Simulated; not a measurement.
# C2H9BGaOSb: single points with varied inputs

How do the results and run time of C2H9BGaOSb respond when the settings are drawn wide?

Method: the settings change from run to run; program: unnamed code, Gaussian basis.

2 further runs of the same task are left out: 2 set aside as unsound or not needed.

## Step 1: The molecule

The structure was relaxed beforehand with PBE0-D4 in a triple-zeta def2 set. Sb takes a core potential in def2 sets; no spin-orbit term is included.

SMILES `CB[CH2][SbH][GaH][OH]`, 15 atoms, charge 0, spin multiplicity 1.

Atoms are counted from 1 here; the program's logs count them from 0.

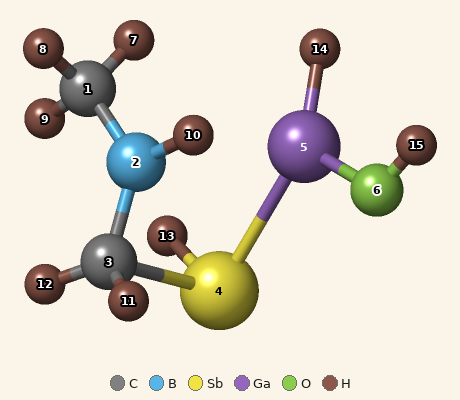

The geometry (carbon grey, boron blue, antimony yellow, gallium purple, oxygen green, hydrogen brown); atoms are numbered from 1 in the order of the file.

## Step 2: wB97X/def2-TZVP

Set apart from the defaults: high accuracy.

File in.yaml:

```yaml
crystal:
  periodic: [false, false, false]
  atoms:
    - {symbol: C, position_ang: [-0.839173, 1.489846, 0.756909]}
    - {symbol: B, position_ang: [0.347897, 0.504414, 0.463664]}
    - {symbol: C, position_ang: [0.998490, -0.436356, 1.469678]}
    - {symbol: Sb, position_ang: [-0.281237, -2.039791, 0.598433]}
    - {symbol: Ga, position_ang: [-0.163196, -0.689458, -1.681936]}
    - {symbol: O, position_ang: [1.236424, -1.387631, -2.578177]}
    - {symbol: H, position_ang: [-1.562299, 1.577633, -0.057786]}
    - {symbol: H, position_ang: [-0.411278, 2.491985, 0.893404]}
    - {symbol: H, position_ang: [-1.380438, 1.240410, 1.672483]}
    - {symbol: H, position_ang: [0.938117, 0.625229, -0.621330]}
    - {symbol: H, position_ang: [2.009292, -0.802995, 1.307031]}
    - {symbol: H, position_ang: [0.753905, -0.340699, 2.525087]}
    - {symbol: H, position_ang: [-1.749227, -1.366541, 1.155664]}
    - {symbol: H, position_ang: [-1.225555, 0.182718, -2.432538]}
    - {symbol: H, position_ang: [1.328278, -1.048775, -3.470586]}
basis:
  gaussian: {orbitals: def2-TZVP}
hamiltonian: {xc: {name: wB97X}}
accuracy: high
output: {forces: true}
```

The run is started by

```sh
$ dft run in.yaml --threads 2 --pin off --events-out ev --progress --plain --max-ram 32768MiB --backend cuda --devices 0, --max-vram 18GiB
```

Standard output:

```text
Functional definition: wB97X
  name "wB97X"
  cite "Chai & Head-Gordon, J. Chem. Phys. 128, 084106 (2008) doi:10.1063/1.2834918"
  cite "Becke, J. Chem. Phys. 107, 8554 (1997) doi:10.1063/1.475007"
  parameter omega = 0.3/bohr
  parameter cx = 0.157706
  parameter cx1 = 0.726479
  parameter cx2 = 1.04760
  parameter cx3 = -5.70635
  parameter cx4 = 13.2794
  parameter css1 = -4.33879
  parameter css2 = 18.2308
  parameter css3 = -31.7430
  parameter css4 = 17.2901
  parameter cos1 = 2.37031
  parameter cos2 = -11.3995
  parameter cos3 = 6.58405
  parameter cos4 = -3.78132
  # The coefficients of nought are those of the uniform gas.
  exchange = spin_sum(e_x_unif_sr(omega)*poly(b97_u_x, 1 - cx, cx1, cx2, cx3, cx4)) + cx*exact_x_sr(omega)
      + exact_x_lr(omega)
  correlation = spin_sum(e_c_pw_same_spin*poly(b97_u_same, 1, css1, css2, css3, css4))
      + integral(e_c_pw_opposite_spin*poly(b97_u_opposite, 1, cos1, cos2, cos3, cos4))
5205 factors; integrals over basis functions are off by at most 2.9e-8 eV
671 factors; integrals over basis functions are off by at most 2.2e-9 eV
mean field evaluation 1: about -63853.1288 eV, gradient 7.6e1 eV
mean field evaluation 2: about -63850.1429 eV, gradient 9.0e1 eV
mean field evaluation 4: about -63864.2234 eV, gradient 4.0e0 eV
mean field evaluation 8: about -63864.3645 eV, gradient 3.2e-1 eV
mean field evaluation 16: about -63864.3652 eV, gradient 7.5e-4 eV
mean field -63864.36523713 eV, -2346.9721336430 hartree, gradient 6.1e-8 eV, S^2 0.000000; 0 other end points of the search recorded, 0 dependent functions left out
the calculation of the forces begins
reference -63864.36523286 eV, -2346.9721334862 hartree; 44, 44 occupied and 232, 232 virtual orbitals, 5205 factors
Total energy: -63864.36523286 eV, -2346.9721334862 hartree
Atom 0 at    -0.839173     1.489846     0.756909 Å, force    -0.094050     0.118466     0.029272 eV/Å
Atom 1 at     0.347897     0.504414     0.463664 Å, force     0.163814     0.020767     0.009487 eV/Å
Atom 2 at     0.998490    -0.436356     1.469678 Å, force    -0.046290    -0.137457     0.020492 eV/Å
Atom 3 at    -0.281237    -2.039791     0.598433 Å, force    -0.043495     0.111230    -0.016442 eV/Å
Atom 4 at    -0.163196    -0.689458    -1.681936 Å, force    -0.094205    -0.085623     0.021709 eV/Å
Atom 5 at     1.236424    -1.387631    -2.578177 Å, force    -0.017797     0.060596    -0.100363 eV/Å
Atom 6 at    -1.562299     1.577633    -0.057786 Å, force     0.009990    -0.004703     0.016890 eV/Å
Atom 7 at    -0.411278     2.491985     0.893404 Å, force    -0.016736    -0.052112    -0.002895 eV/Å
Atom 8 at    -1.380438     1.240410     1.672483 Å, force     0.011064     0.004508    -0.018389 eV/Å
Atom 9 at     0.938117     0.625229    -0.621330 Å, force    -0.017234     0.020122     0.011079 eV/Å
Atom 10 at     2.009292    -0.802995     1.307031 Å, force    -0.016293     0.045352     0.006732 eV/Å
Atom 11 at     0.753905    -0.340699     2.525087 Å, force     0.018212     0.020898    -0.028823 eV/Å
Atom 12 at    -1.749227    -1.366541     1.155664 Å, force     0.041784    -0.046869    -0.011091 eV/Å
Atom 13 at    -1.225555     0.182718    -2.432538 Å, force     0.061088    -0.030656     0.026238 eV/Å
Atom 14 at     1.328278    -1.048775    -3.470586 Å, force     0.040148    -0.044520     0.036101 eV/Å
Dipole moment:    -0.118270     0.138117     0.130695 e Å
```

It took 18 s on 1 × H100 (card shared with other runs) with 2 threads of AMD EPYC 7R13, shared host; peak host memory 1.6 GiB.

Largest force 0.165 eV/Å, dipole 1.08 D.

## Step 3: B3LYP/def2-TZVP

Options: D3(BJ) with three-body dispersion, high accuracy, the search for lower states set to light.

in.yaml: that of step 2 with these lines changed.

```diff
@@ -20,4 +20,5 @@
   gaussian: {orbitals: def2-TZVP}
-hamiltonian: {xc: {name: wB97X}}
+hamiltonian: {xc: {name: B3LYP}, dispersion: d3bjatm}
 accuracy: high
+scf: {lower_state_search: light}
 output: {forces: true}
```

Same command.

Standard output:

```text
Functional definition: B3LYP
  name "B3LYP"
  cite "Stephens, Devlin, Chabalowski & Frisch, J. Phys. Chem. 98, 11623 (1994) doi:10.1021/j100096a001"
  cite "Becke, Phys. Rev. A 38, 3098 (1988) doi:10.1103/PhysRevA.38.3098"
  cite "Lee, Yang & Parr, Phys. Rev. B 37, 785 (1988) doi:10.1103/PhysRevB.37.785"
  cite "Vosko, Wilk & Nusair, Can. J. Phys. 58, 1200 (1980) doi:10.1139/p80-159"
  parameter a0 = 0.2
  parameter ax = 0.72
  parameter ac = 0.81
  exchange = (1 - a0 - ax)*slater_x + ax*b88_x + a0*exact_x
  correlation = (1 - ac)*vwn_rpa_c + ac*lyp_c
5205 factors; integrals over basis functions are off by at most 2.9e-8 eV
mean field evaluation 1: about -63843.6719 eV, gradient 1.1e2 eV
mean field evaluation 2: about -63706.7042 eV, gradient 2.3e2 eV
mean field evaluation 4: about -63866.0436 eV, gradient 1.9e1 eV
mean field evaluation 8: about -63866.9389 eV, gradient 7.9e-1 eV
mean field evaluation 16: about -63867.0707 eV, gradient 9.6e-4 eV
mean field -63867.07068977 eV, -2347.0715571936 hartree, gradient 9.5e-8 eV, S^2 0.000000; 0 other end points of the search recorded, 0 dependent functions left out
the calculation of the forces begins
reference -63867.07074096 eV, -2347.0715590749 hartree; 44, 44 occupied and 232, 232 virtual orbitals, 5205 factors
Total energy: -63867.84078462 eV, -2347.0998576574 hartree
Atom 0 at    -0.839173     1.489846     0.756909 Å, force    -0.035252     0.037916     0.009783 eV/Å
Atom 1 at     0.347897     0.504414     0.463664 Å, force     0.262079     0.216149    -0.012380 eV/Å
Atom 2 at     0.998490    -0.436356     1.469678 Å, force     0.099238     0.164578     0.068508 eV/Å
Atom 3 at    -0.281237    -2.039791     0.598433 Å, force    -0.122558    -0.434635    -0.002788 eV/Å
Atom 4 at    -0.163196    -0.689458    -1.681936 Å, force    -0.249330     0.052607    -0.035676 eV/Å
Atom 5 at     1.236424    -1.387631    -2.578177 Å, force     0.178307    -0.132819    -0.022639 eV/Å
Atom 6 at    -1.562299     1.577633    -0.057786 Å, force     0.019178    -0.003706     0.038269 eV/Å
Atom 7 at    -0.411278     2.491985     0.893404 Å, force    -0.015532    -0.019583     0.000080 eV/Å
Atom 8 at    -1.380438     1.240410     1.672483 Å, force     0.011192     0.009049    -0.031933 eV/Å
Atom 9 at     0.938117     0.625229    -0.621330 Å, force    -0.097408     0.000103     0.169300 eV/Å
Atom 10 at     2.009292    -0.802995     1.307031 Å, force    -0.053802     0.040057     0.019126 eV/Å
Atom 11 at     0.753905    -0.340699     2.525087 Å, force     0.027394     0.002409    -0.058392 eV/Å
Atom 12 at    -1.749227    -1.366541     1.155664 Å, force    -0.065751     0.018435     0.022821 eV/Å
Atom 13 at    -1.225555     0.182718    -2.432538 Å, force    -0.000515     0.015725    -0.020688 eV/Å
Atom 14 at     1.328278    -1.048775    -3.470586 Å, force     0.042759     0.033718    -0.143390 eV/Å
Dipole moment:    -0.101990     0.108121     0.134847 e Å
```

Wall time 13 s (1 × H100 (card shared with other runs) with 2 threads of AMD EPYC 7R13, shared host); peak host memory 1.3 GiB.

Largest force 0.452 eV/Å, dipole 0.96 D.

## Step 4: wB97/def2-TZVPP

This run has charge -1, multiplicity 2, density fitting with def2-universal-jkfit.

in.yaml: that of step 3 with these lines changed.

```diff
@@ -19,6 +19,5 @@
 basis:
-  gaussian: {orbitals: def2-TZVP}
-hamiltonian: {xc: {name: B3LYP}, dispersion: d3bjatm}
-accuracy: high
-scf: {lower_state_search: light}
-output: {forces: true}
+  gaussian: {orbitals: def2-TZVPP, fitting: {mean_field: def2-universal-jkfit}}
+total_charge: -1
+magnetization: {spin_polarized: true, initial_magnetization: 1}
+hamiltonian: {xc: {name: wB97}}
```

Same command.

Standard output:

```text
Functional definition: wB97
  name "wB97"
  cite "Chai & Head-Gordon, J. Chem. Phys. 128, 084106 (2008) doi:10.1063/1.2834918"
  cite "Becke, J. Chem. Phys. 107, 8554 (1997) doi:10.1063/1.475007"
  parameter omega = 0.4/bohr
  parameter cx1 = 1.13116
  parameter cx2 = -2.74915
  parameter cx3 = 12.0900
  parameter cx4 = -5.71642
  parameter css1 = -2.55352
  parameter css2 = 11.8926
  parameter css3 = -26.9452
  parameter css4 = 17.0927
  parameter cos1 = 3.99051
  parameter cos2 = -17.0066
  parameter cos3 = 1.07292
  parameter cos4 = 8.88211
  # The coefficients of nought are those of the uniform gas.
  exchange = spin_sum(e_x_unif_sr(omega)*poly(b97_u_x, 1, cx1, cx2, cx3, cx4)) + exact_x_lr(omega)
  correlation = spin_sum(e_c_pw_same_spin*poly(b97_u_same, 1, css1, css2, css3, css4))
      + integral(e_c_pw_opposite_spin*poly(b97_u_opposite, 1, cos1, cos2, cos3, cos4))
948 factors; integrals over basis functions are off by at most 1.1e0 eV
948 factors; integrals over basis functions are off by at most 2.6e-5 eV
mean field evaluation 1: about -63860.6668 eV, gradient 3.9e1 eV
mean field evaluation 2: about -63860.8457 eV, gradient 4.3e1 eV
mean field evaluation 4: about -63866.7481 eV, gradient 2.1e0 eV
mean field evaluation 8: about -63866.8765 eV, gradient 4.2e-1 eV
mean field evaluation 16: about -63866.9298 eV, gradient 4.3e-2 eV
mean field evaluation 32: about -63866.9299 eV, gradient 6.0e-5 eV
mean field -63866.92990201 eV, -2347.0663833389 hartree, gradient 3.3e-5 eV, S^2 0.758631; 4 other end points of the search recorded, 0 dependent functions left out
reference -63866.92989126 eV, -2347.0663829438 hartree; 45, 44 occupied and 303, 304 virtual orbitals, 948 factors
Total energy: -63866.92989126 eV, -2347.0663829438 hartree
```

It took 10 s on 1 × H100 (card shared with other runs) with 2 threads of AMD EPYC 7R13, shared host; peak host memory 1 GiB.

⟨S²⟩ 0.759.

## Step 5: PBE0-DH/ANO-RCC-VTZP

Set apart from the defaults: a grid of angular degree 11.

in.yaml: that of step 4 with these lines changed.

```diff
@@ -19,5 +19,3 @@
 basis:
-  gaussian: {orbitals: def2-TZVPP, fitting: {mean_field: def2-universal-jkfit}}
-total_charge: -1
-magnetization: {spin_polarized: true, initial_magnetization: 1}
-hamiltonian: {xc: {name: wB97}}
+  gaussian: {orbitals: ANO-RCC-VTZP, final_grid: {core_spheres: 5, valence_spheres: 4, degree: 11}}
+hamiltonian: {xc: {name: PBE0-DH}}
```

The command is unchanged.

Standard output:

```text
Functional definition: PBE0-DH
  name "PBE0-DH"
  cite "Brémond & Adamo, J. Chem. Phys. 135, 024106 (2011) doi:10.1063/1.3604569"
  cite "Perdew, Burke & Ernzerhof, Phys. Rev. Lett. 77, 3865 (1996) doi:10.1103/PhysRevLett.77.3865"
  parameter a = 1/2
  parameter c = 1/8
  exchange = (1 - a)*pbe_x + a*exact_x
  correlation = (1 - c)*pbe_c + c*(mp2_os + mp2_ss)
2238 factors; integrals over basis functions are off by at most 1.1e-3 eV
mean field evaluation 1: about -234147.8730 eV, gradient 7.5e1 eV
mean field evaluation 2: about -234148.0523 eV, gradient 7.5e1 eV
mean field evaluation 4: about -234159.5076 eV, gradient 1.2e1 eV
mean field evaluation 8: about -234159.7590 eV, gradient 1.7e0 eV
mean field evaluation 16: about -234159.7638 eV, gradient 1.6e-3 eV
mean field -234159.76379970 eV, -8605.2126004505 hartree, gradient 8.6e-6 eV, S^2 0.000000; 0 other end points of the search recorded, 0 dependent functions left out
31 core orbitals not correlated: weight in the atoms' cores, before any rotation towards them, 1.000 or more for the frozen orbitals, at most 0.000 for the correlated occupied ones
reference -234159.76384201 eV, -8605.2126020052 hartree; 27, 27 occupied and 299, 299 virtual orbitals, 2238 factors
second order -58.00409811 eV of doubles, -0.00000000 eV of singles
Total energy: -234167.01435427 eV, -8605.4790534163 hartree
Relativity: scalar
```

It took 21 s on 1 × H100 (card shared with other runs) with 2 threads of AMD EPYC 7R13, shared host; peak host memory 2.1 GiB.

## Step 6: RPBE/def2-mTZVP

in.yaml: that of step 5 with these lines changed.

```diff
@@ -19,3 +19,4 @@
 basis:
-  gaussian: {orbitals: ANO-RCC-VTZP, final_grid: {core_spheres: 5, valence_spheres: 4, degree: 11}}
-hamiltonian: {xc: {name: PBE0-DH}}
+  gaussian: {orbitals: def2-mTZVP}
+hamiltonian: {xc: {name: RPBE}}
+output: {forces: true}
```

The run is started by

```sh
$ dft run in.yaml --threads 2 --pin off --events-out ev --progress --plain --max-ram 32768MiB --backend cpu
```

Standard output:

```text
Functional definition: RPBE
  name "RPBE"
  cite "Hammer, Hansen & Nørskov, Phys. Rev. B 59, 7413 (1999) doi:10.1103/PhysRevB.59.7413"
  cite "Perdew, Burke & Ernzerhof, Phys. Rev. Lett. 77, 3865 (1996) doi:10.1103/PhysRevLett.77.3865"
  parameter kappa = 0.804
  parameter beta = 0.06672455060314922
  exchange = rpbe_x(kappa = kappa, mu = beta*pi^2/3)
  correlation = pbe_c(beta = beta)
1837 factors; their error is unknown
mean field evaluation 1: about -63831.5890 eV, gradient 1.2e2 eV
mean field evaluation 2: about -63557.9594 eV, gradient 2.8e2 eV
mean field evaluation 4: about -63858.9503 eV, gradient 3.4e1 eV
mean field evaluation 8: about -63862.1344 eV, gradient 8.9e-1 eV
mean field evaluation 16: about -63862.0669 eV, gradient 4.8e-3 eV
mean field -63862.06689258 eV, -2346.8876710386 hartree, gradient 5.6e-5 eV, S^2 0.000000; 0 other end points of the search recorded, 0 dependent functions left out
the calculation of the forces begins
reference -63862.06694739 eV, -2346.8876730529 hartree; 44, 44 occupied and 136, 136 virtual orbitals, 1837 factors
Total energy: -63862.06694739 eV, -2346.8876730529 hartree
Atom 0 at    -0.839173     1.489846     0.756909 Å, force    -0.003437     0.022837    -0.003490 eV/Å
Atom 1 at     0.347897     0.504414     0.463664 Å, force     0.071650     0.170081    -0.172997 eV/Å
Atom 2 at     0.998490    -0.436356     1.469678 Å, force     0.209730     0.081738     0.197796 eV/Å
Atom 3 at    -0.281237    -2.039791     0.598433 Å, force     0.021813    -0.836918    -0.031434 eV/Å
Atom 4 at    -0.163196    -0.689458    -1.681936 Å, force    -0.483221     0.190307     0.073490 eV/Å
Atom 5 at     1.236424    -1.387631    -2.578177 Å, force     0.566192    -0.601007     0.296140 eV/Å
Atom 6 at    -1.562299     1.577633    -0.057786 Å, force    -0.216831     0.076150    -0.172770 eV/Å
Atom 7 at    -0.411278     2.491985     0.893404 Å, force     0.074041     0.301465     0.049316 eV/Å
Atom 8 at    -1.380438     1.240410     1.672483 Å, force    -0.170621    -0.010568     0.239029 eV/Å
Atom 9 at     0.938117     0.625229    -0.621330 Å, force     0.113442     0.096230    -0.044702 eV/Å
Atom 10 at     2.009292    -0.802995     1.307031 Å, force     0.298050    -0.067260     0.018489 eV/Å
Atom 11 at     0.753905    -0.340699     2.525087 Å, force    -0.007499     0.031243     0.297526 eV/Å
Atom 12 at    -1.749227    -1.366541     1.155664 Å, force    -0.343817     0.128579     0.126627 eV/Å
Atom 13 at    -1.225555     0.182718    -2.432538 Å, force    -0.207746     0.158602    -0.146236 eV/Å
Atom 14 at     1.328278    -1.048775    -3.470586 Å, force     0.078257     0.258520    -0.726782 eV/Å
Dipole moment:    -0.094478     0.063169     0.148130 e Å
```

Wall time 4.1 s (2 threads of AMD EPYC 7R13, shared host); peak memory 0.31 GiB.

Largest force 0.877 eV/Å, dipole 0.90 D.

## Step 7: B3LYP5/def2-SVP

This run has finite nuclei.

in.yaml: that of step 6 with these lines changed.

```diff
@@ -19,4 +19,4 @@
 basis:
-  gaussian: {orbitals: def2-mTZVP}
-hamiltonian: {xc: {name: RPBE}}
+  gaussian: {orbitals: def2-SVP, nuclear_model: gaussian}
+hamiltonian: {xc: {name: B3LYP5}}
 output: {forces: true}
```

Same command.

Standard output:

```text
Functional definition: B3LYP5
  name "B3LYP5"
  cite "Stephens, Devlin, Chabalowski & Frisch, J. Phys. Chem. 98, 11623 (1994) doi:10.1021/j100096a001"
  cite "Becke, Phys. Rev. A 38, 3098 (1988) doi:10.1103/PhysRevA.38.3098"
  cite "Lee, Yang & Parr, Phys. Rev. B 37, 785 (1988) doi:10.1103/PhysRevB.37.785"
  cite "Vosko, Wilk & Nusair, Can. J. Phys. 58, 1200 (1980) doi:10.1139/p80-159"
  parameter a0 = 0.2
  parameter ax = 0.72
  parameter ac = 0.81
  exchange = (1 - a0 - ax)*slater_x + ax*b88_x + a0*exact_x
  correlation = (1 - ac)*vwn5_c + ac*lyp_c
1686 factors; integrals over basis functions are off by at most 1.5e-3 eV
mean field evaluation 1: about -63827.2787 eV, gradient 8.8e1 eV
mean field evaluation 2: about -63768.2594 eV, gradient 1.7e2 eV
mean field evaluation 4: about -63844.1948 eV, gradient 1.6e1 eV
mean field evaluation 8: about -63844.9082 eV, gradient 1.2e0 eV
mean field evaluation 16: about -63844.9122 eV, gradient 8.0e-4 eV
mean field -63844.91224623 eV, -2346.2572494132 hartree, gradient 3.7e-5 eV, S^2 0.000000; 0 other end points of the search recorded, 0 dependent functions left out
the calculation of the forces begins
reference -63844.91254260 eV, -2346.2572603044 hartree; 44, 44 occupied and 115, 115 virtual orbitals, 1686 factors
Total energy: -63844.91254260 eV, -2346.2572603044 hartree
Atom 0 at    -0.839173     1.489846     0.756909 Å, force     0.066428    -0.062133    -0.015716 eV/Å
Atom 1 at     0.347897     0.504414     0.463664 Å, force     0.161615     0.271459    -0.004698 eV/Å
Atom 2 at     0.998490    -0.436356     1.469678 Å, force     0.053325     0.193793     0.037699 eV/Å
Atom 3 at    -0.281237    -2.039791     0.598433 Å, force    -0.133619    -0.729348    -0.070303 eV/Å
Atom 4 at    -0.163196    -0.689458    -1.681936 Å, force    -0.120298    -0.021909    -0.072652 eV/Å
Atom 5 at     1.236424    -1.387631    -2.578177 Å, force     0.078843    -0.173058     0.180154 eV/Å
Atom 6 at    -1.562299     1.577633    -0.057786 Å, force    -0.206564     0.041382    -0.229875 eV/Å
Atom 7 at    -0.411278     2.491985     0.893404 Å, force     0.127925     0.289231     0.041257 eV/Å
Atom 8 at    -1.380438     1.240410     1.672483 Å, force    -0.161955    -0.048826     0.268363 eV/Å
Atom 9 at     0.938117     0.625229    -0.621330 Å, force     0.020267     0.044449    -0.061676 eV/Å
Atom 10 at     2.009292    -0.802995     1.307031 Å, force     0.314645    -0.076365    -0.043585 eV/Å
Atom 11 at     0.753905    -0.340699     2.525087 Å, force    -0.052156     0.047324     0.326381 eV/Å
Atom 12 at    -1.749227    -1.366541     1.155664 Å, force    -0.188061     0.057240     0.080023 eV/Å
Atom 13 at    -1.225555     0.182718    -2.432538 Å, force    -0.048352     0.052819    -0.071423 eV/Å
Atom 14 at     1.328278    -1.048775    -3.470586 Å, force     0.087956     0.113941    -0.363951 eV/Å
Dipole moment:    -0.101662     0.111015     0.108703 e Å
```

It took 6.5 s on 2 threads of AMD EPYC 7R13, shared host; peak memory 0.53 GiB.

Largest force 0.745 eV/Å, dipole 0.89 D.

## Step 8: r2SCAN/ANO-RCC-VTZP

Set apart from the defaults: multiplicity 3, a grid of angular degree 47, relativity set to none, high accuracy.

in.yaml: that of step 7 with these lines changed.

```diff
@@ -19,4 +19,5 @@
 basis:
-  gaussian: {orbitals: def2-SVP, nuclear_model: gaussian}
-hamiltonian: {xc: {name: B3LYP5}}
-output: {forces: true}
+  gaussian: {orbitals: ANO-RCC-VTZP, final_grid: {core_spheres: 20, valence_spheres: 16, degree: 47}}
+magnetization: {spin_polarized: true, initial_magnetization: 2}
+hamiltonian: {xc: {name: r2SCAN}, pseudopotentials: {relativity: none}}
+accuracy: high
```

The run is started by

```sh
$ dft run in.yaml --threads 2 --pin off --events-out ev --progress --plain --max-ram 32768MiB --backend cuda --devices 0, --max-vram 18GiB
```

Standard output:

```text
Functional definition: r2SCAN
  name "r2SCAN"
  cite "Furness, Kaplan, Ning, Perdew & Sun, J. Phys. Chem. Lett. 11, 8208 (2020) doi:10.1021/acs.jpclett.0c02405"
  cite "Furness, Kaplan, Ning, Perdew & Sun, J. Phys. Chem. Lett. 11, 9248 (2020) doi:10.1021/acs.jpclett.0c03077"
  parent r2scan
  parameter k0 = 0.174
  parameter k1 = 0.065
  parameter a1 = 4.9479
  exchange = r2scan_x(k0 = k0, k1 = k1, a1 = a1)
  correlation = r2scan_c
6835 factors; integrals over basis functions are off by at most 4.9e-9 eV
mean field evaluation 1: about -223645.1528 eV, gradient 7.7e1 eV
mean field evaluation 2: about -223418.6947 eV, gradient 1.9e2 eV
mean field evaluation 4: about -223667.2304 eV, gradient 2.6e1 eV
mean field evaluation 8: about -223671.0296 eV, gradient 9.3e-1 eV
mean field evaluation 16: about -223671.0448 eV, gradient 7.1e-3 eV
mean field evaluation 32: about -223671.0448 eV, gradient 2.9e-6 eV
mean field evaluation 64: about -223669.4731 eV, gradient 4.1e0 eV
mean field -223671.04483584 eV, -8219.7592880376 hartree, gradient 8.9e-8 eV, S^2 2.014979; 6 other end points of the search recorded, 0 dependent functions left out
reference -223671.04488145 eV, -8219.7592897140 hartree; 59, 57 occupied and 298, 300 virtual orbitals, 6835 factors
WARN: the results are in doubt because the basis set is contracted for relativity, which is off
Total energy: -223671.04488145 eV, -8219.7592897140 hartree
In doubt: the basis set is contracted for relativity, which is off
```

Run time: 2.2 min. Hardware: 1 × H100 (card shared with other runs) with 2 threads of AMD EPYC 7R13, shared host; peak host memory 2.4 GiB.

⟨S²⟩ 2.015. The log holds a warning on this run.

(Continued in part 2 of 2.)
